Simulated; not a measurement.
# CH₄FNbO₂: reading failed and doubtful runs

5 inputs were typed for CH₄FNbO₂. Each is run as it stands; the log then has to tell whether the result can be used.

The runs use an electronic-structure code, Gaussian basis; the settings change from run to run.

## 1. The relaxed structure

An earlier PBE0-D4 in a triple-zeta def2 set relaxation fixed the geometry. Nb takes a core potential in def2 sets; no spin-orbit term is included.

9 atoms, charge 0, spin multiplicity 1.

Atoms are counted from 1 here; the program's logs count them from 0.

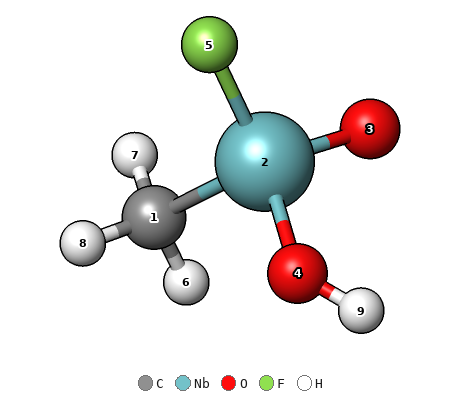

The geometry (carbon grey, niobium teal, oxygen red, fluorine green, hydrogen white); atoms are numbered from 1 in the order of the file.

## 2. Attempt 1

in.yaml

```yaml
crystal:
  periodic: [false, false, false]
  atoms:
    - {symbol: C, position_ang: [-0.409940, -0.378081, -1.269361]}
    - {symbol: Nb, position_ang: [0.600124, 0.300906, 0.499511]}
    - {symbol: O, position_ang: [1.604389, -0.989254, 0.932585]}
    - {symbol: O, position_ang: [-0.708921, 0.572021, 1.828676]}
    - {symbol: F, position_ang: [1.612670, 1.821345, 0.079317]}
    - {symbol: H, position_ang: [-0.952159, -1.307567, -1.073828]}
    - {symbol: H, position_ang: [0.322385, -0.575459, -2.058896]}
    - {symbol: H, position_ang: [-1.118402, 0.378745, -1.621267]}
    - {symbol: H, position_ang: [-0.861546, 0.131143, 2.666162]}
basis:
  gaussian: {orbitals: def2-TZVPD, fitting: {mean_field: cc-pVTZ-jkfit}}
hamiltonian: {xc: {name: B97M-V}}
output: {forces: true}
```

The run is started by

```sh
dft run in.yaml --threads 4 --pin off --events-out ev --progress --plain --max-ram 10444MiB
```

Log:

```text
Functional definition: B97M-V
  name "B97M-V"
  cite "Mardirossian & Head-Gordon, J. Chem. Phys. 142, 074111 (2015) doi:10.1063/1.4907719"
  cite "Becke, J. Chem. Phys. 107, 8554 (1997) doi:10.1063/1.475007"
  cite "Vydrov & Van Voorhis, J. Chem. Phys. 133, 244103 (2010) doi:10.1063/1.3521275"
  # Of w^i u^j: cxij and so on, Table III.
  parameter cx00 = 1.000
  parameter cx01 = 1.308
  parameter cx02 = 1.901
  parameter cx10 = 0.416
  parameter cx11 = 3.070
  parameter css00 = 1.000
  parameter css02 = -1.855
  parameter css10 = -5.668
  parameter css32 = -20.497
  parameter css42 = -20.364
  parameter cos00 = 1.000
  parameter cos01 = 1.573
  parameter cos03 = -6.298
  parameter cos10 = 2.535
  parameter cos32 = -6.427
  parameter b = 6.0
  parameter c = 0.01
  gx(w, u) = cx00 + cx01*u + cx02*u^2 + (cx10 + cx11*u)*w
  gss(w, u) = css00 + css02*u^2 + css10*w + (css32*w^3 + css42*w^4)*u^2
  gos(w, u) = cos00 + cos01*u + cos03*u^3 + cos10*w + cos32*w^3*u^2
  exchange = spin_sum(e_x_unif_s*gx(b97_w, b97_u_x))
  correlation = spin_sum(e_c_pw_mod_same_spin*gss(b97_w, b97_u_same))
      + integral(e_c_pw_mod_opposite_spin*gos(b97_w_opposite, b97_u_opposite)) + vv10(b, c)
Error: <dir> the basis set cc-pVTZ-JKFIT has no functions for Nb
```

It took 0.1 s on 4 threads of Intel Xeon at 2.60GHz, shared host.

What is wrong: Refused before any calculation. The fitting set named has no entry for an element of this molecule. Cure: leave the fitting key out, or name a set that covers all elements and suits the basis.

## 3. Attempt 2

in.yaml

```yaml
crystal:
  periodic: [false, false, false]
  atoms:
    - {symbol: C, position_ang: [-0.245964, -0.226848, -0.888553]}
    - {symbol: Nb, position_ang: [0.360074, 0.180544, 0.349658]}
    - {symbol: O, position_ang: [0.962634, -0.692478, 0.652809]}
    - {symbol: O, position_ang: [-0.496245, 0.343213, 1.280074]}
    - {symbol: F, position_ang: [0.967602, 1.274941, 0.055522]}
    - {symbol: H, position_ang: [-0.666511, -0.915297, -0.751680]}
    - {symbol: H, position_ang: [0.225670, -0.345276, -1.441227]}
    - {symbol: H, position_ang: [-0.671041, 0.265121, -1.134887]}
    - {symbol: H, position_ang: [-0.516928, 0.078686, 1.599697]}
basis:
  gaussian: {orbitals: x2c-TZVPPall}
hamiltonian: {xc: {name: SVWN5}}
scf: {lower_state_search: light}
```

The command is unchanged.

Log:

```text
Functional definition: SVWN5
  name "SVWN5"
  cite "Dirac, Proc. Camb. Phil. Soc. 26, 376 (1930) doi:10.1017/S0305004100016108"
  cite "Slater, Phys. Rev. 81, 385 (1951) doi:10.1103/PhysRev.81.385"
  cite "Vosko, Wilk & Nusair, Can. J. Phys. 58, 1200 (1980) doi:10.1139/p80-159"
  exchange = slater_x
  correlation = vwn5_c
1406 factors; their error is unknown
mean field evaluation 1: about -111499.1271 eV, gradient 1.9e2 eV
mean field evaluation 2: about -111156.9963 eV, gradient 4.0e2 eV
mean field evaluation 4: about -111550.8878 eV, gradient 4.0e1 eV
mean field evaluation 8: about -111553.2199 eV, gradient 7.6e-1 eV
mean field evaluation 16: about -111553.2097 eV, gradient 9.2e-4 eV
mean field -111553.20970882 eV, -4099.5048433180 hartree, gradient 3.7e-5 eV, S^2 0.000000; 1 other end points of the search recorded, 0 dependent functions left out
reference -111553.20975778 eV, -4099.5048451171 hartree; 38, 38 occupied and 221, 221 virtual orbitals, 1406 factors
Total energy: -111553.20975778 eV, -4099.5048451171 hartree
Relativity: scalar
```

Wall time 2.6 s (4 threads of Intel Xeon at 2.60GHz, shared host).

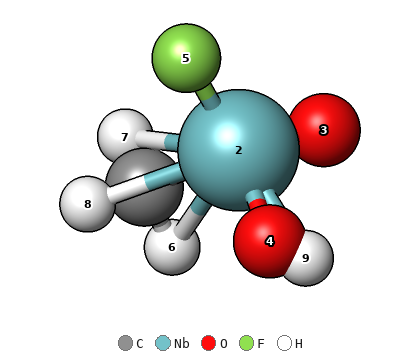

The geometry of this input.

What is wrong: The run converged, but a converged run isn't a right one. The geometry is squeezed well below its size. The shortest distance is 0.42 Å (O4–H9), against 0.96 Å in the relaxed molecule. Its energy is no property of the relaxed molecule. To mend it, use the relaxed coordinates.

## 4. Attempt 3

in.yaml

```yaml
crystal:
  periodic: [false, false, false]
  atoms:
    - {symbol: C, position_ang: [-0.565794, -0.434253, -1.346386]}
    - {symbol: Nb, position_ang: [0.752289, 0.369267, 0.548646]}
    - {symbol: O, position_ang: [1.568507, -0.879577, 1.111737]}
    - {symbol: O, position_ang: [-0.755948, 0.527869, 1.662529]}
    - {symbol: F, position_ang: [1.755687, 1.821561, 0.128209]}
    - {symbol: H, position_ang: [-0.949676, -1.229091, -1.179549]}
    - {symbol: H, position_ang: [0.306287, -0.545825, -2.006456]}
    - {symbol: H, position_ang: [-1.284451, 0.285635, -1.447502]}
    - {symbol: H, position_ang: [-0.804386, 0.182915, 2.486256]}
basis:
  gaussian: {orbitals: def2-SVPD}
hamiltonian: {xc: {name: RPBE}, dispersion: d3bj}
relax: {f_tol: 0.0001, max_steps: 2}
```

Same command.

Log:

```text
Functional definition: RPBE
  name "RPBE"
  cite "Hammer, Hansen & Nørskov, Phys. Rev. B 59, 7413 (1999) doi:10.1103/PhysRevB.59.7413"
  cite "Perdew, Burke & Ernzerhof, Phys. Rev. Lett. 77, 3865 (1996) doi:10.1103/PhysRevLett.77.3865"
  parameter kappa = 0.804
  parameter beta = 0.06672455060314922
  exchange = rpbe_x(kappa = kappa, mu = beta*pi^2/3)
  correlation = pbe_c(beta = beta)
1257 factors; their error is unknown
mean field evaluation 1: about -9435.9949 eV, gradient 1.2e2 eV
mean field evaluation 2: about -9160.8867 eV, gradient 3.5e2 eV
mean field evaluation 4: about -9456.9281 eV, gradient 5.3e1 eV
mean field evaluation 8: about -9462.0262 eV, gradient 1.3e0 eV
mean field evaluation 16: about -9461.9864 eV, gradient 2.2e-3 eV
mean field -9461.98636994 eV, -347.7215855306 hartree, gradient 6.8e-5 eV, S^2 0.000000; 0 other end points of the search recorded, 0 dependent functions left out
the calculation of the forces begins
reference -9461.98643278 eV, -347.7215878397 hartree; 24, 24 occupied and 131, 131 virtual orbitals, 1257 factors
relax step   1: F+E_penalty+E_count = -9463.13803432 eV  Δ(F+E_penalty+E_count) = +0.000e0 eV  max|allowed force component| = 1.119e1 eV/Å  Δτ_max = 0.0000 Å  (31 SCF iters, accepted)
these checks for a lower state are left out or cut short: starts, cluster_reference, orbital_swaps, neighbouring_geometries, increment
1257 factors; their error is unknown
mean field -9464.41132382 eV, -347.8107009421 hartree, gradient 1.4e-5 eV, S^2 0.000000; 0 other end points of the search recorded, 0 dependent functions left out
the calculation of the forces begins
reference -9464.41138452 eV, -347.8107031727 hartree; 24, 24 occupied and 131, 131 virtual orbitals, 1257 factors
relax step   2: F+E_penalty+E_count = -9465.62363016 eV  Δ(F+E_penalty+E_count) = -2.486e0 eV  max|allowed force component| = 1.890e0 eV/Å  Δτ_max = 0.1971 Å  (39 SCF iters, accepted)
Error: geometry relaxation did not converge after 2 steps: max|allowed force component| = 1.89e0 eV/Å (threshold 1.0e-4). Raise `relax.max_steps` over both its present limit and 2, loosen `relax.f_tol`, or start from a geometry closer to equilibrium. Where this run's directory can be resumed (`checkpoint.write`), a resume goes on for up to `relax.max_steps` more
```

Run time: 2.9 s. Hardware: 4 threads of Intel Xeon at 2.60GHz, shared host.

Diagnosis: It stopped unconverged. The relaxation is allowed too few steps for its threshold. The start was also shaken off the relaxed geometry, so there is far to go. Fix: raise relax.max_steps.

## 5. Attempt 4

in.yaml

```yaml
crystal:
  periodic: [false, false, false]
  atoms:
    - {symbol: C, position_ang: [-0.502435, -0.533385, -1.354857]}
    - {symbol: Nb, position_ang: [0.496829, 0.374298, 0.419018]}
    - {symbol: O, position_ang: [1.614091, -0.857517, 1.057375]}
    - {symbol: O, position_ang: [-0.737780, 0.526608, 1.767372]}
    - {symbol: F, position_ang: [1.579793, 1.933860, 0.082879]}
    - {symbol: H, position_ang: [-1.047782, -1.386080, -0.941581]}
    - {symbol: H, position_ang: [0.255297, -0.464372, -2.091761]}
    - {symbol: H, position_ang: [-1.130944, 0.251461, -1.698495]}
    - {symbol: H, position_ang: [-0.941568, 0.133088, 2.568426]}
basis:
  gaussian: {orbitals: def2-TZVPP}
magnetization: {spin_polarized: true, initial_magnetization: 1}
hamiltonian: {xc: {name: HSE06}, dispersion: d4}
output: {forces: true}
```

Launched as before.

Log:

```text
Error: a molecule whose nuclei and cores have a total charge of 48 cannot have a net charge of 0 together with 1 unpaired electrons
```

Wall time 0.05 s (4 threads of Intel Xeon at 2.60GHz, shared host).

**Diagnosis.** Refused before any calculation. The number of unpaired electrons doesn't fit the electron count. Its coordinates are also moved off the relaxed structure (shortest distance 0.92 Å, against 0.96 Å), and have to be restored too. Fix: make charge and initial_magnetization agree: an even electron count takes an even number of unpaired electrons.

## 6. Attempt 5

in.yaml

```yaml
crystal:
  periodic: [false, false, false]
  atoms:
    - {symbol: C, position_ang: [-0.409940, -0.378081, -1.269361]}
    - {symbol: Nb, position_ang: [0.600124, 0.300906, 0.499511]}
    - {symbol: O, position_ang: [1.604389, -0.989254, 0.932585]}
    - {symbol: O, position_ang: [-0.708921, 0.572021, 1.828676]}
    - {symbol: F, position_ang: [1.612670, 1.821345, 0.079317]}
    - {symbol: H, position_ang: [-0.952159, -1.307567, -1.073828]}
    - {symbol: H, position_ang: [0.322385, -0.575459, -2.058896]}
    - {symbol: H, position_ang: [-1.118402, 0.378745, -1.621267]}
    - {symbol: H, position_ang: [-0.861546, 0.131143, 2.666162]}
basis:
  gaussian: {orbitals: def2-SVP}
hamiltonian: {xc: {name: PBE}}
correlation: {method: rpa}
md: {timestep: 1 fs, n_steps: 50, ensemble: nvt_nose_hoover, temperature: 1500, initial_velocities: maxwell_boltzmann, seed: 353}
```

The command is unchanged.

Log:

```text
Error: forces are implemented only for Hartree–Fock and Kohn–Sham states of molecules, for MP2, coupled cluster and FCI on these and for active spaces without a correction or with SC-NEVPT2: ask for no forces
```

Wall time 0.05 s (4 threads of Intel Xeon at 2.60GHz, shared host).

What is wrong: The program refused the input. The last message tells what the program can't do with this input.

## 7. Summary

| attempt | level | ended | cause | time |
| --- | --- | --- | --- | --- |
| 1 | B97M-V/def2-TZVPD | refused | the fitting set named has no entry for an element of this molecule | 0.1 s |
| 2 | SVWN5/x2c-TZVPPall | converged | the geometry is squeezed well below its size | 2.6 s |
| 3 | RPBE/def2-SVPD | not converged | the relaxation is allowed too few steps for its threshold | 2.9 s |
| 4 | HSE06/def2-TZVPP | refused | the number of unpaired electrons doesn't fit the electron count | 0.05 s |
| 5 | RPA/def2-SVP | refused | see the message | 0.05 s |

3 refused, 1 converged, 1 not converged. A refusal costs next to no computing time. The dangerous case is the input that converges on a wrong geometry, charge, spin, basis or grid: often only a look at the input shows it.
